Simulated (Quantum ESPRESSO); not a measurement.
# ZrC: electrical resistivity against temperature

ZrC (space group Fm3̄m, No. 225), with a = 4.643 Å. Computed with LDA in Quantum ESPRESSO: phonons by linear response on 3 × 3 × 3 wavevectors and couplings interpolated to a 32 × 32 × 32 mesh.

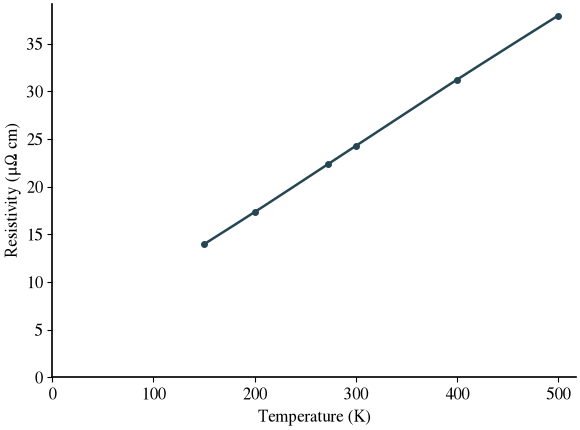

At 300 K scattering by phonons gives 24.3 μΩ cm. Impurities, defects and surfaces, which add to the resistivity of a real sample, are left out.

Wall times in the study that this comes from, which may hold more runs than are used here (LDA, ZrC, 2 atoms, k-mesh 9×9×9, cutoff 1115.7 eV), all on 8 MPI ranks of Intel Xeon Platinum 8259CL at 2.50GHz (Skylake/Cascade Lake), shared host:

| program | run | q-mesh | fine q-mesh | dense mesh | wall time |
| --- | --- | --- | --- | --- | --- |
| Quantum ESPRESSO's pw.x | SCF | – | – | – | 8 s |
| Quantum ESPRESSO's ph.x | phonons by linear response | 3×3×3 | – | – | 6.5 min |
| Quantum ESPRESSO's epw.x | resistivity from the Boltzmann equation | 3×3×3 | 16×16×16 | 32×32×32 | 17 min |

Each time is that of one step. Some steps read the files of earlier runs, which need not all be listed here.

[This study's Quantum ESPRESSO runs used version 7.5.]
